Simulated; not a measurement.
# H_i (bond centre, by O) in La2O3 (P-3m1), charge −1

One charge state (−1) of a hydrogen interstitial in La2O3 (P-3m1), run in a cell of 90 host atoms with 1 H put in.

Calculated with an electronic-structure code; plane-wave PAW DFT, PBE; relaxation and single points of a defect supercell at fixed charge in a uniform background.

**1. Starting point**

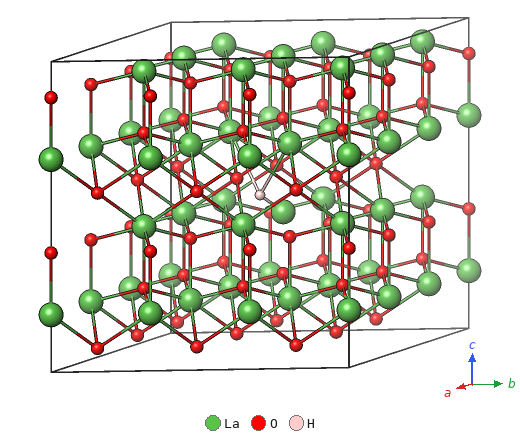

Start, viewed slightly off an axis; lanthanum green, oxygen red, hydrogen pink. Some periodic images of atoms are drawn too.

The cell holds 91 atoms: 36 La, 54 O and 1 H. Cell: a = 11.822 Å, b = 11.822 Å, c = 12.376 Å, α = 90.0°, β = 90.0°, γ = 120.0°. It derives from La2O3 (space group P-3m1). Nearest the centre at fractional (0.611, 0.722, 0.438): H91 at 0.00 Å, O90 at 1.37 Å, La51 at 1.37 Å, O44 at 2.44 Å, O84 at 2.44 Å, La47 at 3.02 Å, La87 at 3.02 Å, O60 at 3.10 Å. The cell carries charge −1.

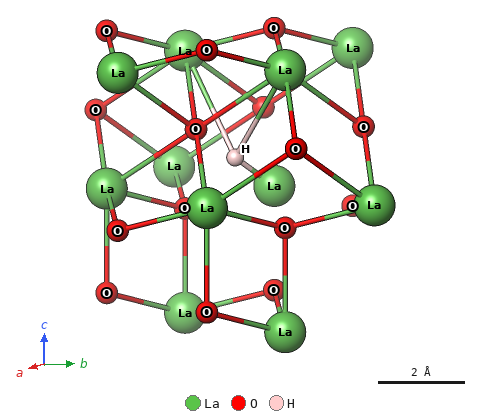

The atoms within 5 Å of the centre. Bonds to atoms that aren't drawn are left out.

Known beforehand: the electronic dielectric constant, (4.91, 4.91, 4.84), and the static one, (26.30, 26.30, 27.07), from a response run on this crystal (DFPT, PBEsol) at that run's own cell.

The cell's shortest repeat is 11.8 Å.

**2. Geometry, PBE**

Random displacements of about 0.05 Å break the site symmetry at the start, so that the relaxation can reach a distorted minimum if there is one. Forces are taken at the zone centre alone. The cell holds 1 electron more than the neutral one, with a uniform background that keeps it neutral on the whole.

qm1.relax_smeared/input.yaml

```yaml
crystal:
  lattice:
    - [11.82171805, -9.0e-08, 0.0]
    - [-5.91085895, 10.23790819, 0.0]
    - [0.0, 0.0, 12.37571901]
  atoms:
    - { symbol: La, position: [0.22222222, 0.11111111, 0.37631461] }
    - { symbol: La, position: [0.11111111, 0.22222222, 0.12368539] }
[... 7 atom lines left out ...]
    - { symbol: O, position: [0.0, 0.0, 0.5] }
    - { symbol: La, position: [0.22222222, 0.44444444, 0.37631461] }
[... 1 atom line left out ...]
    - { symbol: O, position: [0.22222222, 0.44444444, 0.17734386] }
    - { symbol: O, position: [0.11111111, 0.55555556, 0.32265614] }
[... 3 atom lines left out ...]
    - { symbol: O, position: [0.22222222, 0.44444444, 0.67734386] }
[... 2 atom lines left out ...]
    - { symbol: La, position: [0.22222222, 0.77777778, 0.37631461] }
[... 2 atom lines left out ...]
    - { symbol: O, position: [0.11111111, 0.88888889, 0.32265614] }
[... 5 atom lines left out ...]
    - { symbol: O, position: [0.0, 0.66666667, 0.5] }
    - { symbol: La, position: [0.55555556, 0.11111111, 0.37631461] }
[... 2 atom lines left out ...]
    - { symbol: O, position: [0.44444444, 0.22222222, 0.32265614] }
[... 6 atom lines left out ...]
    - { symbol: La, position: [0.55555556, 0.44444444, 0.37631461] }
    - { symbol: La, position: [0.44444444, 0.55555556, 0.12368539] }
    - { symbol: O, position: [0.55555556, 0.44444444, 0.17734386] }
    - { symbol: O, position: [0.44444444, 0.55555556, 0.32265614] }
[... 2 atom lines left out ...]
    - { symbol: La, position: [0.44444444, 0.55555556, 0.62368539] }
    - { symbol: O, position: [0.55555556, 0.44444444, 0.67734386] }
    - { symbol: O, position: [0.44444444, 0.55555556, 0.82265614] }
    - { symbol: O, position: [0.33333333, 0.33333333, 0.5] }
    - { symbol: La, position: [0.55555556, 0.77777778, 0.37631461] }
    - { symbol: La, position: [0.44444444, 0.88888889, 0.12368539] }
    - { symbol: O, position: [0.55555556, 0.77777778, 0.17734386] }
    - { symbol: O, position: [0.44444444, 0.88888889, 0.32265614] }
[... 1 atom line left out ...]
    - { symbol: La, position: [0.55555556, 0.77777778, 0.87631461] }
    - { symbol: La, position: [0.44444444, 0.88888889, 0.62368539] }
    - { symbol: O, position: [0.55555556, 0.77777778, 0.67734386] }
[... 1 atom line left out ...]
    - { symbol: O, position: [0.33333333, 0.66666667, 0.5] }
    - { symbol: La, position: [0.88888889, 0.11111111, 0.37631461] }
[... 1 atom line left out ...]
    - { symbol: O, position: [0.88888889, 0.11111111, 0.17734386] }
    - { symbol: O, position: [0.77777778, 0.22222222, 0.32265614] }
[... 3 atom lines left out ...]
    - { symbol: O, position: [0.88888889, 0.11111111, 0.67734386] }
[... 1 atom line left out ...]
    - { symbol: O, position: [0.66666667, 0.0, 0.5] }
[... 1 atom line left out ...]
    - { symbol: La, position: [0.77777778, 0.55555556, 0.12368539] }
[... 1 atom line left out ...]
    - { symbol: O, position: [0.77777778, 0.55555556, 0.32265614] }
[... 2 atom lines left out ...]
    - { symbol: La, position: [0.77777778, 0.55555556, 0.62368539] }
[... 2 atom lines left out ...]
    - { symbol: O, position: [0.66666667, 0.33333333, 0.5] }
    - { symbol: La, position: [0.88888889, 0.77777778, 0.37631461] }
    - { symbol: La, position: [0.77777778, 0.88888889, 0.12368539] }
    - { symbol: O, position: [0.88888889, 0.77777778, 0.17734386] }
    - { symbol: O, position: [0.77777778, 0.88888889, 0.32265614] }
    - { symbol: O, position: [0.66666667, 0.66666667, 0.0] }
[... 1 atom line left out ...]
    - { symbol: La, position: [0.77777778, 0.88888889, 0.62368539] }
    - { symbol: O, position: [0.88888889, 0.77777778, 0.67734386] }
    - { symbol: O, position: [0.77777778, 0.88888889, 0.82265614] }
    - { symbol: O, position: [0.66666667, 0.66666667, 0.5] }
    - { symbol: H, position: [0.611111, 0.722222, 0.438441] }
  host:
    repeats: [3, 3, 2]
    atoms:
      - { symbol: La, position: [0.66666667, 0.33333333, 0.75262921] }
      - { symbol: La, position: [0.33333333, 0.66666667, 0.24737079] }
      - { symbol: O, position: [0.66666667, 0.33333333, 0.35468773] }
      - { symbol: O, position: [0.33333333, 0.66666667, 0.64531227] }
      - { symbol: O, position: [0.0, 0.0, 0.0] }
total_charge: -1
basis:
  ecutwfc: 420
  xc_grid: 2
hamiltonian:
  xc: pbe
  pseudopotentials: { kind: paw, paw: { folder: soft_1 } }
kpoints:
  mp_grid: { grid: [1, 1, 1] }
scf:
  occupations: { method: fermi_dirac, width: 0.01 }
  max_iter: 100
output:
  forces: true
  charged_corrections:
    epsilon: [4.91, 4.91, 4.84]
    static_epsilon: [26.3, 26.3, 27.07]
    defect_position: [0.611111, 0.722222, 0.438441]
relax:
  f_tol: 0.01
  max_steps: 80
  random_displacement: { amplitude: 0.05, seed: 9325 }
checkpoint:
  write: "../qm1.relax_smeared.run"
  compress: false
  write_wavefunctions: true
  write_every: 100000
```

Command:

```
dft run input.yaml --threads 4 --pin off --max-ram 11304MiB --backend cpu --events-out ev --progress --plain --runs-dir out
```

Numbers of over 12 decimals in the logs are rounded to 6 here.

Output:

```text
[... repeated set-up lines and file paths are left out, and long positions are rounded to six places ...]
Engine: dft, aarch64-unknown-linux-gnu
Pseudopotentials: kind: paw
Pseudopotential: La, paw, valence charge 11, recommended cutoff 420 eV (normal), soft_1/La.paw
Pseudopotential: O, paw, valence charge 6, recommended cutoff 420 eV (normal), soft_1/O.paw
Pseudopotential: H, paw, valence charge 1, recommended cutoff 420 eV (normal), soft_1/H.paw
Functional definition: PBE
  parameter kappa = 0.804
  parameter beta = 0.066725
  exchange = pbe_x(kappa = kappa, mu = beta*pi^2/3)
  correlation = pbe_c(beta = beta)
Crystal: 91 atoms, lattice volume = 1497.829 Å³
Basis set: ecut = 420 eV, 29333 PW (Γ), exchange–correlation on 160×160×180 points (8 copies of the dense FFT grid, shifted against one another)
Bands: 452, of which v1, the nominal top of the filled ones, is band 361 counted from 1 (360 counted from 0)
Symmetry: 1 space group operations
k-points: 1
Non-local potential: La, projectors of the file, l = 0: 3, l = 1: 2, l = 2: 2, l = 3: 3
Non-local potential: O, projectors of the file, l = 0: 2, l = 1: 2, l = 2: 1
Non-local potential: H, projectors of the file, l = 0: 2, l = 1: 1
PAW form: soft (Blöchl's): semilocal exchange-correlation on the pseudo side does not see the compensation charge
PAW one-centre angular grid: La, 590 points (default); XC on 64 Gauss nodes
PAW one-centre angular grid: O, 110 points (default); XC on 64 Gauss nodes
PAW one-centre angular grid: H, 110 points (default); XC on 64 Gauss nodes
Initial density: superposition of atomic densities (chi_scale 0.1, normalization cell, long waves kept (reshape's long-wave potential 0.07 eV rms))
Initial wavefunctions: pseudopotential atomic-orbital guess
Functional: x = pbe(κ = 0.804, μ = 0.219515), c = pbe(β = 0.066725)
SCF iter   1: F=—  HF=-255829.826465 eV  |F-HF|=—  |Δ(HF+E_count)|=         —  Δρ=7.10e-2  dr2=8.12e1  ethr=3.10e-3  ⟨swp⟩=5.0  Hψ=1904  notcnv=0  defer=1
preconditioner: auto → Resta (q_TF=auto, 2.416 Å⁻¹)  ε∞=5.5  [insulator: Δε(μ)=0.686 eV  Ē_g=11.542 eV  σ=0.010 eV  W_gap=1.00  n_scr=362 (ndim 8)  ℏωp=24.5 eV  f_vac=0.000  D(μ)=0.00/eV (n_scr^D=0)  ε∞_Penn≈5.5]
SCF iter   2: F=—  HF=-255820.185840 eV  |F-HF|=—  |Δ(HF+E_count)|=    9.64e0  Δρ=2.97e-2  dr2=1.86e1  ethr=3.10e-3  ⟨swp⟩=7.0  Hψ=1051  notcnv=0  defer=83
SCF iter   3: F=—  HF=-255819.288913 eV  |F-HF|=—  |Δ(HF+E_count)|=   8.97e-1  Δρ=1.80e-2  dr2=7.30e0  ethr=2.57e-3  ⟨swp⟩=8.0  Hψ=704  notcnv=0  defer=63
SCF iter   4: F=—  HF=-255819.693961 eV  |F-HF|=—  |Δ(HF+E_count)|=   4.05e-1  Δρ=1.62e-2  dr2=6.18e0  ethr=1.01e-3  ⟨swp⟩=5.0  Hψ=865  notcnv=0  defer=72
SCF iter   5: F=—  HF=-255819.333579 eV  |F-HF|=—  |Δ(HF+E_count)|=   3.60e-1  Δρ=7.62e-3  dr2=2.53e0  ethr=8.56e-4  ⟨swp⟩=5.0  Hψ=759  notcnv=0  defer=72
SCF iter   6: F=—  HF=-255819.328736 eV  |F-HF|=—  |Δ(HF+E_count)|=   4.84e-3  Δρ=3.39e-3  dr2=3.27e-1  ethr=3.51e-4  ⟨swp⟩=4.0  Hψ=892  notcnv=0  defer=74
SCF iter   7: F=—  HF=-255819.357282 eV  |F-HF|=—  |Δ(HF+E_count)|=   2.85e-2  Δρ=2.70e-3  dr2=1.14e-1  ethr=4.53e-5  ⟨swp⟩=6.0  Hψ=940  notcnv=0  defer=74
SCF iter   8: F=—  HF=-255819.357594 eV  |F-HF|=—  |Δ(HF+E_count)|=   3.11e-4  Δρ=1.02e-3  dr2=3.32e-2  ethr=1.58e-5  ⟨swp⟩=4.0  Hψ=1054  notcnv=0  defer=74
SCF iter   9: F=—  HF=-255819.358342 eV  |F-HF|=—  |Δ(HF+E_count)|=   7.49e-4  Δρ=4.36e-4  dr2=5.67e-3  ethr=4.61e-6  ⟨swp⟩=5.0  Hψ=572  notcnv=0  defer=74
SCF iter  10: F=—  HF=-255819.358888 eV  |F-HF|=—  |Δ(HF+E_count)|=   5.46e-4  Δρ=2.78e-4  dr2=2.43e-3  ethr=7.86e-7  ⟨swp⟩=4.0  Hψ=734  notcnv=0  defer=74
SCF iter  11: F=—  HF=-255819.359593 eV  |F-HF|=—  |Δ(HF+E_count)|=   7.05e-4  Δρ=7.62e-5  dr2=1.22e-4  ethr=3.36e-7  ⟨swp⟩=2.0  Hψ=615  notcnv=0  defer=74
SCF iter  12: F=—  HF=-255819.359631 eV  |F-HF|=—  |Δ(HF+E_count)|=   3.79e-5  Δρ=4.82e-5  dr2=4.02e-5  ethr=1.69e-8  ⟨swp⟩=3.0  Hψ=673  notcnv=0  defer=74
SCF iter  13: F=—  HF=-255819.359637 eV  |F-HF|=—  |Δ(HF+E_count)|=   5.85e-6  Δρ=1.95e-5  dr2=1.61e-5  ethr=5.57e-9  ⟨swp⟩=3.0  Hψ=868  notcnv=0  defer=74
SCF iter  14: F=-255819.359637 eV  HF=-255819.359638 eV  |F-HF|=1.20e-6  |Δ(HF+E_count)|=   1.06e-6  Δρ=6.92e-6  dr2=1.62e-6  ethr=3.46e-10  ⟨swp⟩=5.0  Hψ=1696  notcnv=0
SCF 1 converged in 14 iterations: F = -255819.359637 eV  dr2 = 1.62e-6
  greatest PAW one-centre occupation: 0.971 electrons in one spin orbital (limit 2), on the La atom at site 70 (counted from 0), in its partial waves of l = 0
relax step   1: F+E_penalty+E_count = -255819.35963691 eV  Δ(F+E_penalty+E_count) = +0.000e0 eV  max|allowed force component| = 1.196e1 eV/Å  Δτ_max = 0.0000 Å  (14 SCF iters, dr2 threshold 2.50e-6 eV, accepted)
[... the SCF cycles and remarks between the steps are left out from here to the last step ...]
relax step   2: F+E_penalty+E_count = -255822.97340902 eV  Δ(F+E_penalty+E_count) = -3.614e0 eV  max|allowed force component| = 4.574e0 eV/Å  Δτ_max = 0.1948 Å  (10 SCF iters, dr2 threshold 1.00e-4 eV, accepted)
relax step   3: F+E_penalty+E_count = -255824.36323127 eV  Δ(F+E_penalty+E_count) = -1.390e0 eV  max|allowed force component| = 2.264e0 eV/Å  Δτ_max = 0.1946 Å  (8 SCF iters, dr2 threshold 1.00e-4 eV, accepted)
relax step   4: F+E_penalty+E_count = -255825.00643141 eV  Δ(F+E_penalty+E_count) = -6.432e-1 eV  max|allowed force component| = 1.335e0 eV/Å  Δτ_max = 0.1948 Å  (7 SCF iters, dr2 threshold 1.00e-4 eV, accepted)
relax step   5: F+E_penalty+E_count = -255825.35323593 eV  Δ(F+E_penalty+E_count) = -3.468e-1 eV  max|allowed force component| = 4.607e-1 eV/Å  Δτ_max = 0.1950 Å  (6 SCF iters, dr2 threshold 1.00e-4 eV, accepted)
relax step   6: F+E_penalty+E_count = -255825.48426855 eV  Δ(F+E_penalty+E_count) = -1.310e-1 eV  max|allowed force component| = 5.227e-1 eV/Å  Δτ_max = 0.1939 Å  (7 SCF iters, dr2 threshold 2.53e-5 eV, accepted)
relax step   7: F+E_penalty+E_count = -255825.64257160 eV  Δ(F+E_penalty+E_count) = -1.583e-1 eV  max|allowed force component| = 8.507e-1 eV/Å  Δτ_max = 0.2000 Å  (9 SCF iters, dr2 threshold 3.25e-5 eV, accepted)
relax step   8: F+E_penalty+E_count = -255825.80713399 eV  Δ(F+E_penalty+E_count) = -1.646e-1 eV  max|allowed force component| = 1.265e0 eV/Å  Δτ_max = 0.0695 Å  (6 SCF iters, dr2 threshold 1.00e-4 eV, accepted)
relax step   9: F+E_penalty+E_count = -255826.25980287 eV  Δ(F+E_penalty+E_count) = -4.527e-1 eV  max|allowed force component| = 2.069e0 eV/Å  Δτ_max = 0.1951 Å  (7 SCF iters, dr2 threshold 1.00e-4 eV, accepted)
relax step  10: F+E_penalty+E_count = -255826.80848154 eV  Δ(F+E_penalty+E_count) = -5.487e-1 eV  max|allowed force component| = 1.781e0 eV/Å  Δτ_max = 0.2000 Å  (6 SCF iters, dr2 threshold 1.00e-4 eV, accepted)
relax step  11: F+E_penalty+E_count = -255827.26405946 eV  Δ(F+E_penalty+E_count) = -4.556e-1 eV  max|allowed force component| = 1.026e0 eV/Å  Δτ_max = 0.1950 Å  (5 SCF iters, dr2 threshold 1.00e-4 eV, accepted)
relax step  12: F+E_penalty+E_count = -255827.50615004 eV  Δ(F+E_penalty+E_count) = -2.421e-1 eV  max|allowed force component| = 5.062e-1 eV/Å  Δτ_max = 0.2000 Å  (6 SCF iters, dr2 threshold 1.00e-4 eV, accepted)
relax step  13: F+E_penalty+E_count = -255827.56234456 eV  Δ(F+E_penalty+E_count) = -5.619e-2 eV  max|allowed force component| = 2.548e-1 eV/Å  Δτ_max = 0.1626 Å  (5 SCF iters, dr2 threshold 6.23e-5 eV, accepted)
relax step  14: F+E_penalty+E_count = -255827.60342466 eV  Δ(F+E_penalty+E_count) = -4.108e-2 eV  max|allowed force component| = 2.058e-1 eV/Å  Δτ_max = 0.2000 Å  (7 SCF iters, dr2 threshold 1.58e-5 eV, accepted)
relax step  15: F+E_penalty+E_count = -255827.64261760 eV  Δ(F+E_penalty+E_count) = -3.919e-2 eV  max|allowed force component| = 2.264e-1 eV/Å  Δτ_max = 0.1941 Å  (7 SCF iters, dr2 threshold 1.07e-5 eV, accepted)
relax step  16: F+E_penalty+E_count = -255827.67383127 eV  Δ(F+E_penalty+E_count) = -3.121e-2 eV  max|allowed force component| = 8.029e-2 eV/Å  Δτ_max = 0.2000 Å  (6 SCF iters, dr2 threshold 3.34e-5 eV, accepted)
relax step  17: F+E_penalty+E_count = -255827.68353629 eV  Δ(F+E_penalty+E_count) = -9.705e-3 eV  max|allowed force component| = 4.619e-2 eV/Å  Δτ_max = 0.1078 Å  (7 SCF iters, dr2 threshold 8.11e-7 eV, accepted)
relax step  18: F+E_penalty+E_count = -255827.68463483 eV  Δ(F+E_penalty+E_count) = -1.099e-3 eV  max|allowed force component| = 1.723e-2 eV/Å  Δτ_max = 0.0278 Å  (7 SCF iters, dr2 threshold 2.68e-7 eV, accepted)
SCF iter   1: F=—  HF=-255827.683938 eV  |F-HF|=—  |Δ(HF+E_count)|=         —  Δρ=2.06e-4  dr2=4.36e-4  ethr=5.97e-7  ⟨swp⟩=5.0  Hψ=1067  notcnv=0  defer=84
SCF iter   2: F=—  HF=-255827.683893 eV  |F-HF|=—  |Δ(HF+E_count)|=   4.56e-5  Δρ=1.09e-4  dr2=1.29e-4  ethr=6.04e-8  ⟨swp⟩=2.0  Hψ=683  notcnv=0  defer=84
SCF iter   3: F=—  HF=-255827.683863 eV  |F-HF|=—  |Δ(HF+E_count)|=   3.01e-5  Δρ=6.07e-5  dr2=4.75e-5  ethr=1.79e-8  ⟨swp⟩=2.0  Hψ=693  notcnv=0  defer=84
SCF iter   4: F=—  HF=-255827.684734 eV  |F-HF|=—  |Δ(HF+E_count)|=   8.72e-4  Δρ=1.02e-5  dr2=1.52e-6  ethr=6.58e-9  ⟨swp⟩=2.0  Hψ=693  notcnv=0  defer=84
SCF iter   5: F=—  HF=-255827.684735 eV  |F-HF|=—  |Δ(HF+E_count)|=   3.63e-7  Δρ=4.65e-6  dr2=2.81e-7  ethr=2.10e-10  ⟨swp⟩=2.0  Hψ=692  notcnv=0  defer=84
SCF iter   6: F=-255827.684735 eV  HF=-255827.684735 eV  |F-HF|=2.37e-8  |Δ(HF+E_count)|=   1.81e-8  Δρ=2.30e-6  dr2=6.75e-8  ethr=1.39e-11  ⟨swp⟩=4.0  Hψ=1504  notcnv=0
SCF 19 converged in 6 iterations: F = -255827.684735 eV  dr2 = 6.75e-8
relax step  19: F+E_penalty+E_count = -255827.68473482 eV  Δ(F+E_penalty+E_count) = -1.000e-4 eV  max|allowed force component| = 3.662e-3 eV/Å  Δτ_max = 0.0073 Å  (6 SCF iters, accepted)
NSCF: frozen V_eff on 1 k-points
the band table was solved once a step of the walk had ended and its energy, with any forces and stress, was formed, with the checks that follow a solve (2383 applications of the Hamiltonian). They found nothing against the state; [...]
SCF converged after 6 iterations
Free energy (F): -255827.684735 eV
Harris-Foulkes:  -255827.684735 eV  (|F-HF|=2.37e-8)
Internal energy: -255827.684735 eV  (E = F + TS)
E sigma→0 (E₀):  -255827.684735 eV
Fermi energy:    11.753682 eV
--- Per-component energies (eV) ---
  E_band       = -313.050412
  E_kinetic    = 15875.590702
  E_local      = -27305.276884  (includes V_loc(G=0)·N_el)
  E_nonlocal   = 5966.660555
  E_hartree    = 10186.357699
  E_xc         = -9091.120698
  E_vxc        = -10258.221569  (∫ρ·V_xc dr)
  E_paw        = -203781.141933  (= ΣΔE_a)
  E_vpaw       = -4964.565636  (= ΣTr[D̂ρ^β])
  E_aug_tail   = 0.039705  (compensation charges beyond the density's cutoff)
  E_ewald      = -47678.793881
  E_smearing   = -0.000000  (= −TS)
  E_closure    = 0.000000  (closes the sum)
  E_deformation_potential = -20.200672  (in the stress; not in F)
  Σ components = -255827.684735   (vs F -255827.684735, Δ=0.00e0)
--- Forces (eV/Å), atoms counted from 1 ---
  atom   1  La    -0.00025587     0.00006413     0.00108529
  atom   2  La    -0.00059179     0.00016667    -0.00138147
  [... 38 atoms left out ...]
  atom  41  La     0.00054612     0.00045782     0.00045576
  [... 2 atoms left out ...]
  atom  44  O      0.00043919    -0.00147436    -0.00136109
  [... 2 atoms left out ...]
  atom  47  La     0.00018615     0.00006216    -0.00036504
  [... 3 atoms left out ...]
  atom  51  La     0.00051587     0.00090433     0.00030731
  [... 8 atoms left out ...]
  atom  60  O     -0.00032920    -0.00121947     0.00000536
  [... 9 atoms left out ...]
  atom  70  O      0.00070564     0.00111634    -0.00027180
  [... 13 atoms left out ...]
  atom  84  O      0.00096746    -0.00003688    -0.00004483
  [... 2 atoms left out ...]
  atom  87  La     0.00159908     0.00047316    -0.00172580
  [... 2 atoms left out ...]
  atom  90  O     -0.00082583     0.00030428     0.00001504
  atom  91  H      0.00011928    -0.00030616     0.00366144
  max |Σ_I F_I| component: 4.56e-5 eV/Å
--- Charged-cell corrections in eV (Makov–Payne, q = -1.000 e, ε = [26.300, 26.300, 27.070]) ---
  F (periodic)     = -255827.684735  (uncorrected; the corrections below are reported, never added to it)
  E_corr1          = +0.067539  (monopole, q²α_M/2ε̄L, of the cell on which ε is isotropic)
  F Makov-Payne    = -255827.617196  (F + E_corr1; no measured alignment; for a localised charge, not one spread in a band: unchecked)
  no potential alignment in this run, which stands beside a crystal: run the host's input off dft write-host-input, and read the two finished runs by dft place-levels (neither reads a slab, a wire or a sheet, whose cell leaves a vacuum)
--- Band table (eV) ---
  k-point 0: bands = ["-20.4862", "-20.4063", "-20.4016", "-20.4009", [... 444 left out ...] "14.5865", "14.6001", "14.6002", "14.6036"]
--- Relaxed structure (19 steps of the walk, 19 accepted, 0 SCFs on fresh bases) ---
  F+E_penalty+E_count = -255827.68473482 eV   max|allowed force component| = 3.662e-3 eV/Å
  atoms:
    - { symbol: La, position: [0.222581, 0.110784, 0.376431] }
    - { symbol: La, position: [0.112056, 0.221307, 0.123537] }
    [... 38 atoms left out ...]
    - { symbol: La, position: [0.557584, 0.444877, 0.376010] }
    [... 2 atoms left out ...]
    - { symbol: O, position: [0.445382, 0.556430, 0.319371] }
    [... 2 atoms left out ...]
    - { symbol: La, position: [0.449034, 0.563621, 0.625888] }
    [... 3 atoms left out ...]
    - { symbol: La, position: [0.555839, 0.777516, 0.365277] }
    [... 8 atoms left out ...]
    - { symbol: O, position: [0.307395, 0.653335, 0.495735] }
    [... 9 atoms left out ...]
    - { symbol: O, position: [0.680028, 0.025953, 0.495754] }
    [... 13 atoms left out ...]
    - { symbol: O, position: [0.776935, 0.887982, 0.319347] }
    [... 2 atoms left out ...]
    - { symbol: La, position: [0.769755, 0.884351, 0.625907] }
    [... 2 atoms left out ...]
    - { symbol: O, position: [0.680344, 0.653028, 0.495753] }
    - { symbol: H, position: [0.556032, 0.777310, 0.539254] }
```

Wall time 6.4 min (4 threads of Arm Neoverse V1, shared host); peak memory 2.4 GiB; 25 min of CPU time.

(Part 1 of 3 ends here.)

[Logs are printed without paths, hosts, clocks, repeated set-up lines and the standing remarks that a program may print on its own settings, such as how far it seeks lower states.]

[Hosts, paths, dates, database ids (printed as entryN), source tags and the programs' standing remarks are cut or masked in the printed files.]

[A defect's name tells the site on which it was built; relaxed atoms can leave that site.]

[For some hosts the program warned that the k-mesh of the response run may be too coarse for force constants and the static dielectric constant; such warnings are not shown here.]
